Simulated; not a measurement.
# C (Fd-3m): Co_C, q = 0, part 2 of 2

One charge state (0) of a substitutional impurity in C (Fd-3m), run in a cell of 128 host atoms with 1 C taken out and 1 Co put in.

Plane-wave PAW DFT, PBEsol; relaxation and single points of a defect supercell.

So far: Set-up; Relaxing the atoms, PBEsol.

## Step 3: Single point on the relaxed structure

Level of this step: plane-wave PAW DFT, PBEsol; single point of a neutral defect supercell on the structure relaxed with PBEsol; PAW set soft_1.

The relaxed structure is kept and the sampling changed to a 2×2×2 shifted mesh. This run also reports how far each state near the gap is spread, and the spin density at the nuclei.

The sampling is now a 2×2×2 shifted mesh.

Contents of q0_M1.point/input.yaml:

```yaml
crystal:
  checkpoint: "../q0_M1.relax.run"
  host: checkpoint
basis:
  ecutwfc: 420
  xc_grid: 2
hamiltonian:
  xc: pbesol
  pseudopotentials: { kind: paw, paw: { folder: soft_1 }, xc_functional: pbe }
kpoints:
  mp_grid: { grid: [2, 2, 2], shift: [0.5, 0.5, 0.5] }
magnetization:
  spin_polarized: true
  initial_magnetization: 1
  spin_locking: { lock_magnetization: hard }
scf:
  occupations: { method: fermi_dirac, width: 0.01 }
  max_iter: 80
output:
  forces: true
  eigenvalues: true
  charged_corrections:
    epsilon: 5.87
    static_epsilon: 5.87
    defect_position: [0.5, 0.5, 0.5]
  eigenstates: { localisation: true }
  populations: true
  efg: {}
checkpoint:
  read: "../q0_M1.relax.run"
  write: "../q0_M1.point.run"
  compress: false
  write_wavefunctions: false
  write_every: 100000
```

Launch:

```console
$ dft run input.yaml --threads 4 --pin off --max-ram 15073MiB --backend cpu --events-out ev --progress --plain --runs-dir out
```

Numbers of over 12 decimals in the logs are rounded to 6 here.

What it wrote:

```text
[...]
crystal.checkpoint: the structure is that of <dir>, a `relax` run, at its step 12: its result, under pbesol at a charge of 0 e; 128 atoms read, 0 with a starting moment; crystal.structure_sha256 for this input is
[...]
Crystal: 128 atoms, lattice volume = 718.100 Å³
Basis set: ecut = 420 eV, 14163 PW (Γ), exchange–correlation on 144×144×144 points (8 copies of the dense FFT grid, shifted against one another)
Bands: 391, of which v1, the nominal top of the filled ones, is band 263 counted from 1 (262 counted from 0)
Symmetry: 1 space group operations
[...]
k-points: 4 of 8 (time reversal used)
[...]
Stability of the state it starts from, as read at its close in the collinear treatment: not read negative (Ritz values of 1 − χ₀K, real part plus size of imaginary part, from 0.88 to 1.1, by its mixing steps under no symmetry); [...]
Starting moments: Σ|m| = 1 μB on 128 of 128 sites; this step starts from the density that it was given
[...]
iter 1 solved again at ethr=6.26e-6 eV; its pass at ethr=3.10e-3 eV (dr2=3.29e-2 eV) is discarded
[...]
SCF iter   9: F=-36412.984390 eV  HF=-36412.984390 eV  |F-HF|=1.38e-8  |Δ(HF+E_count)|=  7.28e-10  Δρ=9.15e-7 (↑9.15e-7 ↓6.85e-7)  dr2=1.52e-8  dr2_m=1.95e-10  M=1.000 μB ∫|m|=1.093 μB  ethr=2.99e-12  ⟨swp⟩=3.0  Hψ=6860  notcnv=0
SCF 1 converged in 9 iterations: F = -36412.984390 eV  dr2 = 1.52e-8
[...]
SCF converged after 9 iterations
[...]
Magnetization: 1.0000 μB (263.0000 up, 262.0000 down)
Absolute magnetization: 1.0970 μB (∫|ρ↑−ρ↓|, with the PAW one-centre terms)
[...]
Per-site moments (μB) at R_I (Å): [(-2.177571095301606e-5, 0.634365), (9.51165002619934e-5, 0.634287), (0.000102233, 0.634181), [... 125 left out ...]
Free energy (F): -36412.984390 eV
[...]
Internal energy: -36412.984332 eV  (E = F + TS)
E sigma→0 (E₀):  -36412.984361 eV
Entropy (-TS):   -0.000058 eV (-0.000 meV/atom)
Fermi energy:    15.921294 (↑ 15.921294, ↓ 14.868503) eV
[...]
--- Forces (eV/Å), atoms counted from 1 ---
  atom   1  C      0.03475039     0.03451793     0.03438670
  atom   2  C     -0.03346232    -0.03304793    -0.03336424
  [... 51 atoms left out ...]
  atom  54  C     -0.12250689     0.03599051     0.04141658
  [... 6 atoms left out ...]
  atom  61  C      0.10469410    -0.05160398    -0.12402559
  [... 16 atoms left out ...]
  atom  78  C      0.01281549    -0.13051426     0.01678276
  atom  79  C     -0.12296320     0.10751729    -0.05521833
  [... 4 atoms left out ...]
  atom  84  C      0.04157126     0.03858061    -0.13724988
  atom  85  Co     0.13123954     0.13856438     0.15937991
  atom  86  C     -0.07369458    -0.10943650    -0.08691050
  [... 4 atoms left out ...]
  atom  91  C     -0.12334272    -0.04975415     0.10339116
  [... 17 atoms left out ...]
  atom 109  C     -0.05361293     0.10404291    -0.12212715
  [... 5 atoms left out ...]
  atom 115  C     -0.05172658    -0.12115500     0.10332436
  [... 13 atoms left out ...]
  max |Σ_I F_I| component: 3.99e-5 eV/Å
--- PAW observables at the nuclei: V_zz in 10²¹ V/m², potentials from the cell's mean, atoms counted from 1 ---
  [... 106 lines on atoms farther from the defect left out ...]
  atom  54  C  V_zz =    -1.027996   η = 0.3737   by run symmetry: allowed
            electrostatic potential = -420.173311 V   contact ρ = 860.688381 e/Å³   contact ρ_s (e/Å³): all electrons -0.018620, valence -0.012124
  [... 12 lines on atoms farther from the defect left out ...]
  atom  61  C  V_zz =    +0.186452   η = 0.6862   by run symmetry: allowed
[...]
atom  78  C  V_zz =    -1.088196   η = 0.3619   by run symmetry: allowed
[...]
atom  79  C  V_zz =    +0.187707   η = 0.6873   by run symmetry: allowed
[...]
atom  84  C  V_zz =    -1.052131   η = 0.3687   by run symmetry: allowed
[...]
atom  85  Co V_zz =   -16.677986   η = 0.0171   by run symmetry: allowed
[...]
atom  86  C  V_zz =    -3.517896   η = 0.0042   by run symmetry: allowed
[...]
atom  91  C  V_zz =    +0.187412   η = 0.6916   by run symmetry: allowed
[...]
atom 109  C  V_zz =    +0.186664   η = 0.6812   by run symmetry: allowed
[...]
atom 115  C  V_zz =    +0.186673   η = 0.6863   by run symmetry: allowed
[...]
--- Band table (eV; the first three rows and the last of 8) ---
[...]
[... further k-points left out ...]
--- Löwdin populations: 128 sites ---
  site symbol       q [e]    m [muB]
     0      C      3.9872    -0.0000
     1      C      3.9870     0.0001
  [... 51 atoms left out ...]
    53      C      4.1255     0.0118
  [... 6 atoms left out ...]
    60      C      4.0000     0.0023
  [... 16 atoms left out ...]
    77      C      4.1285     0.0176
    78      C      4.0003     0.0021
  [... 4 atoms left out ...]
    83      C      4.1269     0.0144
    84     Co     16.1620     0.4040
    85      C      4.2660     0.3245
  [... 4 atoms left out ...]
    90      C      4.0001     0.0023
  [... 17 atoms left out ...]
   108      C      4.0003     0.0019
  [... 5 atoms left out ...]
   114      C      4.0001     0.0019
  [... 13 atoms left out ...]
  spilling = 0.003357 (of n_electrons = 525.000000)
```

Wall time 4.8 min (4 threads of Arm Neoverse V1, shared host); peak memory 5.7 GiB.

Under PBEsol at a 2×2×2 shifted mesh the largest force component on this structure is 0.16 eV/Å, so it isn't at rest in these settings.

From eigenstates.tsv, first k-point; energies on the run's zero. The participation number counts the atoms that a state is spread over, of 128; bands count from 0.

```tsv
spin	band	energy (eV)	occupation	participation	largest share on	share
down	256	12.427	1.00	104.2	Co85	0.04
down	257	12.945	1.00	80.5	Co85	0.07
down	258	13.348	1.00	53.2	Co85	0.11
down	259	13.348	1.00	54.5	Co85	0.11
down	260	13.481	1.00	2.1	Co85	0.68
down	261	13.481	1.00	2.1	Co85	0.68
down	262	16.391	0.00	5.5	Co85	0.37
down	263	16.516	0.00	5.7	Co85	0.37
down	264	16.522	0.00	5.7	Co85	0.37
down	265	18.260	0.00	119.5	C120	0.01
down	266	18.260	0.00	119.4	C96	0.01
up	257	12.888	1.00	111.8	Co85	0.04
up	258	13.225	1.00	2.1	Co85	0.68
up	259	13.226	1.00	2.2	Co85	0.68
up	260	13.364	1.00	62.9	Co85	0.10
up	261	13.364	1.00	60.3	Co85	0.10
up	262	15.799	1.00	5.8	Co85	0.35
up	263	16.374	0.00	5.9	Co85	0.36
up	264	16.375	0.00	5.9	Co85	0.36
up	265	18.255	0.00	119.4	C120	0.01
up	266	18.255	0.00	119.3	C96	0.01
up	267	18.287	0.00	117.0	C43	0.02
```

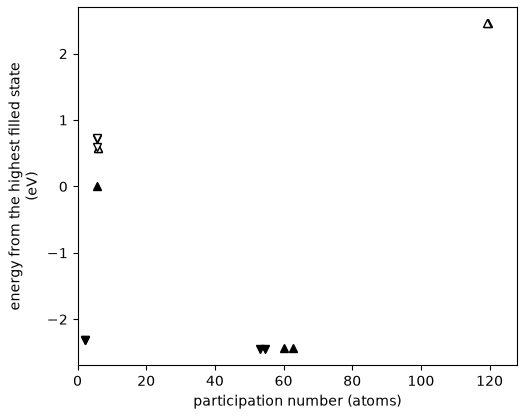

States next to the filling edge at the first k-point: energy against spread. Filled marks are occupied, open marks empty; triangles up and down are the spins.

Under PBEsol at the first k-point of a 2×2×2 shifted mesh, the highest filled state is spin up, spread over 6 of 128 atoms, and the lowest empty one, 0.58 eV above it, is spin up, spread over 6 of 128 atoms.

Löwdin populations of the atoms near the centre, and their excess over far atoms of the same element, which can also hold differences between inequivalent host sites (the log counts sites from 0):

```tsv
atom	distance from the centre (Å)	electrons	excess
Co85	0.08	16.162	-
C84	1.71	4.127	0.140
C78	1.71	4.128	0.141
C54	1.71	4.125	0.138
C86	1.82	4.266	0.279
C115	2.53	4.000	0.013
C109	2.53	4.000	0.013
C91	2.53	4.000	0.013
```

The largest moments in the atoms' spheres: Co85 0.35, C86 0.12, C94 0.01, C88 0.01, C118 0.01, C53 0.01 μB.

Contact couplings A = (2/3) μ0 ge μB gN μN ρs / (2S h), for each element's most abundant magnetic isotope:

```tsv
atom	isotope	distance from the centre (Å)	contact spin density (e/Å³)	A (MHz)
C94	13C	3.91	0.153	25.5
C88	13C	3.91	0.150	25.0
C118	13C	3.91	0.148	24.6
C86	13C	1.82	0.0821	13.7
C53	13C	2.55	0.0786	13.1
C83	13C	2.55	0.0776	12.9
C77	13C	2.55	0.0771	12.8
Co85	59Co	0.08	0.0659	10.3
C70	13C	3.89	0.0598	10.0
C82	13C	3.89	0.0570	9.5
```

## Step 4: Summary of results

| Item | Value |
| --- | --- |
| charge | 0 |
| total moment | 1.00 μB, locked in the input |
| energy gained in the first finished relaxation of this state as set up | 11.75 eV, from the randomly displaced start |
| largest displacement from the ideal sites | 0.28 Å |
| neighbours of Co85 | C 1.74, C 1.74, C 1.74, C 1.74, C 2.49, C 2.50, C 2.50, C 2.53, C 2.53, C 2.53, C 2.53, C 2.53, C 2.53 Å |
| move of Co85 off its site | 0.08 Å |
| highest filled state at the first k-point | spin up, spread over 6 of 128 atoms |
| lowest empty state at the first k-point | 0.58 eV above it, spin up, spread over 6 of 128 atoms |

At charge 0 the cell relaxes by 11.75 eV from its start (a figure that depends in part on that start) in its first finished relaxation; after the last one (PBEsol) atoms stand up to 0.28 Å from the ideal sites; at the first k-point the highest filled state is spread over 6 of 128 atoms and the lowest empty one lies 0.58 eV above it. place-levels (PBEsol) holds charge 0 at 1 μB, and puts (+1/0) at 1.62 eV and (0/−1) at 2.93 eV above the valence top, with a gap of 4.02 eV. The energy fell by 11.749 eV from the randomly displaced start; against the sites as typed, C86 ends farthest off, by 0.28 Å, once the mean shift is taken out. Limits: PBEsol makes the gap too small and tends to spread out bound carriers; force components of up to 0.16 eV/Å remain in a run at the final settings.

[Logs are printed without paths, hosts, clocks, repeated set-up lines and the standing remarks that a program may print on its own settings, such as how far it seeks lower states.]

[Hosts, paths, dates, database ids (printed as entryN), source tags and the programs' standing remarks are cut or masked in the printed files.]

[A defect's name tells the site on which it was built; relaxed atoms can leave that site.]

[For some hosts the program warned that the k-mesh of the response run may be too coarse for force constants and the static dielectric constant; such warnings are not shown here.]
